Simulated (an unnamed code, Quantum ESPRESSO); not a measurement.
# NaH (Fm-3m): from Born charge to LO-TO splitting

Wanted: the LO mode of NaH (Fm-3m) from the TO mode and the field response.

Program: Quantum ESPRESSO 7.5. Level of theory: DFT PBE, scalar-relativistic, plane waves, SSSP efficiency pseudopotentials. Results are calculated unless marked as measured.

**1. The relaxed structure**

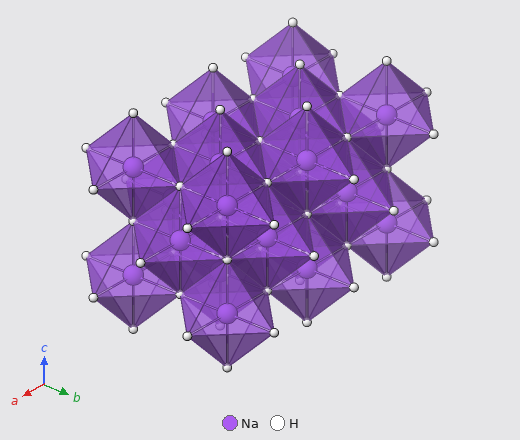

The starting structure, seen from a free direction (sodium purple, hydrogen white). 2×1×1 cells are drawn. This picture shows the conventional cell, with its axes. Some periodic images of atoms are drawn too.

This is the cell after its relaxation at this level of theory, not the database cell from which that began.

**2. What the response run gave**

A linear-response run on the relaxed cell, with the response to an electric field; only its zone-centre results are used. Cutoff 60 Ry, k mesh 8×8×8.

Output:

```text
[banners, grids, parts of the stress and lines that vanish by symmetry left out]
Program PHONON v.7.5
     Reading xml data from directory:

[...]
Exchange-correlation= PBE
                           (   1   4   3   4   0   0   0)
[...]
(   8 q-points):
[...]
kinetic-energy cut-off    =      60.0000  Ry
     charge density cut-off    =     480.0000  Ry
     convergence threshold     =      1.0E-18
[...]
Exchange-correlation= PBE
                           (   1   4   3   4   0   0   0)
[...]
q = (   0.0000000   0.0000000   0.0000000 )
     49 Sym.Ops. (with q -> -q+G )
     G cutoff = 1016.0063  (  34015 G-vectors)     FFT grid: ( 45, 45, 45)
     G cutoff =  508.0031  (  12039 G-vectors)  smooth grid: ( 32, 32, 32)
     number of k points=    29
[...]
Mode symmetry, O_h (m-3m)  point group:
[...]
Dielectric constant
[...]
End of electric fields calculation
          Dielectric constant in cartesian axis
          (       3.131587339       0.000000000       0.000000000 )
          (       0.000000000       3.131587339      -0.000000000 )
          (       0.000000000      -0.000000000       3.131587339 )
          Effective charges (d Force / dE) in cartesian axis without acoustic sum rule applied (asr)
           atom    1  Na    Mean Z*:        0.97429
      Ex  (        0.97429        0.00000       -0.00000 )
      Ey  (        0.00000        0.97429        0.00000 )
      Ez  (       -0.00000        0.00000        0.97429 )
           atom    2  H     Mean Z*:       -0.97511
      Ex  (       -0.97511        0.00000        0.00000 )
      Ey  (        0.00000       -0.97511       -0.00000 )
      Ez  (        0.00000       -0.00000       -0.97511 )
          Effective charges Sum: Mean:       -0.00083
[...]
Effective charges (d Force / dE) in cartesian axis with asr applied:
           atom    1  Na    Mean Z*:        0.97470
[...]
atom    2  H     Mean Z*:       -0.97470
[...]
Representation #   1 modes #   1   2   3
[...]
End of self-consistent calculation
     Convergence has been achieved
     Representation #   2 modes #   4   5   6
[...]
End of self-consistent calculation
     Convergence has been achieved
[...]
Dielectric constant in cartesian axis
          (       3.131587339       0.000000000       0.000000000 )
          (       0.000000000       3.131587339      -0.000000000 )
          (       0.000000000      -0.000000000       3.131587339 )
          Effective charges (d Force / dE) in cartesian axis without acoustic sum rule applied (asr)
[...]
Mode symmetry, C_s (m)     point group:
[...]
q = (    0.750000000  -0.250000000   0.750000000 )
[...]
Mode symmetry, C_s (m)     point group:
     freq (   1-   1) =        128.0  [cm-1]   --> A''
     freq (   2-   2) =        149.2  [cm-1]   --> A'
     freq (   3-   3) =        200.1  [cm-1]   --> A'
     freq (   4-   4) =        618.2  [cm-1]   --> A''
     freq (   5-   5) =        677.1  [cm-1]   --> A'
     freq (   6-   6) =        834.9  [cm-1]   --> A'
[...]
Mode symmetry, C_2v (mm2)  point group:
[...]
q = (    0.500000000   0.000000000   0.500000000 )
[...]
Mode symmetry, C_2v (mm2)  point group:
     freq (   1-   1) =        117.4  [cm-1]   --> B_1  D_3  S_3
     freq (   2-   2) =        149.3  [cm-1]   --> B_2  D_4  S_4
     freq (   3-   3) =        193.1  [cm-1]   --> A_1  D_1  S_1
     freq (   4-   4) =        560.7  [cm-1]   --> B_1  D_3  S_3
     freq (   5-   5) =        678.0  [cm-1]   --> B_2  D_4  S_4
     freq (   6-   6) =        843.7  [cm-1]   --> A_1  D_1  S_1
[...]
Mode symmetry, D_4h(4/mmm) point group:
[...]
Convergence has been achieved
[...]
Convergence has been achieved
[...]
Convergence has been achieved
[...]
Convergence has been achieved
[...]
q = (    0.000000000  -1.000000000   0.000000000 )
[...]
freq (    5) =      19.966550 [THz] =     666.012410 [cm-1]
     freq (    6) =      25.148727 [THz] =     838.871224 [cm-1]
[...]
Mode symmetry, D_4h(4/mmm) point group:
     freq (   1-   2) =        137.2  [cm-1]   --> E_u  X_5' M_5'
     freq (   3-   3) =        198.7  [cm-1]   --> A_2u X_4' M_4'
     freq (   4-   5) =        666.0  [cm-1]   --> E_u  X_5' M_5'
     freq (   6-   6) =        838.9  [cm-1]   --> A_2u X_4' M_4'
[...]
Mode symmetry, D_2d (-42m) point group:
[...]
Representation #   1 mode #   1
[...]
Convergence has been achieved
     Representation #   2 mode #   2
[...]
Convergence has been achieved
     Representation #   3 modes #   3   4
[...]
End of self-consistent calculation
     Convergence has been achieved
     Representation #   4 modes #   5   6
[...]
End of self-consistent calculation
     Convergence has been achieved
[...]
q = (   -0.500000000  -1.000000000   0.000000000 )
[...]
freq (    1) =       4.504171 [THz] =     150.242989 [cm-1]
     freq (    2) =       5.240455 [THz] =     174.802755 [cm-1]
     freq (    3) =       5.240455 [THz] =     174.802755 [cm-1]
     freq (    4) =      20.215178 [THz] =     674.305767 [cm-1]
     freq (    5) =      22.695554 [THz] =     757.042183 [cm-1]
     freq (    6) =      22.695554 [THz] =     757.042183 [cm-1]
[...]
Mode symmetry, D_2d (-42m) point group:
     freq (   1-   1) =        150.2  [cm-1]   --> B_2  X_3  W_2
     freq (   2-   3) =        174.8  [cm-1]   --> E    X_5  W_3
     freq (   4-   4) =        674.3  [cm-1]   --> A_1  X_1  W_1
     freq (   5-   6) =        757.0  [cm-1]   --> E    X_5  W_3

   JOB DONE.
```

```csv
quantity,value
cell volume Ω (Å³),28.299
mass of Na (u),22.990
mass of H (u),1.008
"Born charge of Na, raw (e)",0.974
"Born charge of H, raw (e)",-0.975
ε∞,3.132
ω(TO) after the sum rule (cm⁻¹),492.5
```

**3. The calculation**

The charges must sum to zero over the cell; taking off their mean, 0.000 e, leaves Z* = 0.975 e on Na. In the polar mode Na moves against H, so the reduced mass is μ = 22.99 × 1.01 / 24.00 = 0.966 u.

A longitudinal wave builds up a field that adds to the restoring force: ω(LO)² = ω(TO)² + 4π Z*² / (μ Ω ε∞), in Hartree atomic units. With μ = 1760 electron masses and Ω = 190.97 bohr³ the second term is 1.1341e-05 Ha², or 546270 cm⁻² (1 Ha = 219474.6 cm⁻¹).

So ω(LO) = √(242527 + 546270) = 888.1 cm⁻¹, and by the Lyddane-Sachs-Teller relation ε₀ = ε∞ (ω(LO)/ω(TO))² = 10.19.

**4. Check against the program**

The analysis program adds the same non-analytic term to the full matrix, here for q along (1 0 0).

Output:

```text
[banner, memory and clock lines left out]
Program DYNMAT v.7.5

     Reading Dynamical Matrix from file x.dyn1
     ...Force constants read
     ...epsilon and Z* read

     Polarizability (A^3 units)
     multiply by 0.584614 for Clausius-Mossotti correction
         4.800196    0.000000    0.000000
         0.000000    4.800196   -0.000000
         0.000000   -0.000000    4.800196

     IR activities are in (D/A)^2/amu units

# mode   [cm-1]    [THz]      IR
    1     -0.00   -0.0000    0.0000
    2     -0.00   -0.0000    0.0000
    3      0.00    0.0000    0.0000
    4    492.47   14.7638   22.6980
    5    492.47   14.7638   22.6980
    6    888.14   26.6259   22.6980
```

ε₀ comes from the program's run without a direction of q.

```csv
quantity,by hand,program
ω(LO) (cm⁻¹),888.1,888.1
ε₀,10.19,10.19
```

**5. What came out**

- TO mode: 492.5 cm⁻¹
- LO mode: 888.1 cm⁻¹
- static dielectric constant: 10.19

In words: The LO mode of NaH (Fm-3m) lies at 888 cm⁻¹, 396 cm⁻¹ above the TO mode; the formula meets the program within 0.1 cm⁻¹, as it must for a cubic crystal with one polar mode. ω(LO)² − ω(TO)² goes with Z*²/ε∞: an error of 5 % in ε∞ would move the LO mode by 14.8 cm⁻¹, and semilocal functionals tend to overestimate ε∞. These are harmonic values at zero temperature, at the volume of this functional, for the structure held cubic; stability elsewhere in the zone is no part of this calculation.

Wall times in the study that this comes from, which may hold more runs than are used here (PBE, NaH, 2 atoms, k-mesh 8×8×8, cutoff 60 Ry), on shared hosts:

| program | run | q-mesh | hardware | runs | wall time |
| --- | --- | --- | --- | --- | --- |
| Quantum ESPRESSO's pw.x | SCF | – | 4 MPI ranks of AMD EPYC 9R45 (Zen 5) | 1 | 2.1 s |
| Quantum ESPRESSO's ph.x | phonons by linear response | 4×4×4 | 4 MPI ranks of AMD EPYC 9R45 (Zen 5) | 1 | 3.5 min |
| Quantum ESPRESSO's dynmat.x | zone-centre modes, IR and Raman | – | 1 thread of AMD EPYC 9R45 (Zen 5) | 2 | 0.57 s each |

Each time is that of one step. Some steps read the files of earlier runs, which need not all be listed here.

[Host names and launcher messages were left out of these logs when they were recorded.]

[Logs are printed without paths, hosts, clocks, repeated set-up lines and the standing remarks that a program may print on its own settings, such as how far it seeks lower states.]

[Hosts, paths, dates, database ids (printed as entryN), source tags and the programs' standing remarks are cut or masked in the printed files.]
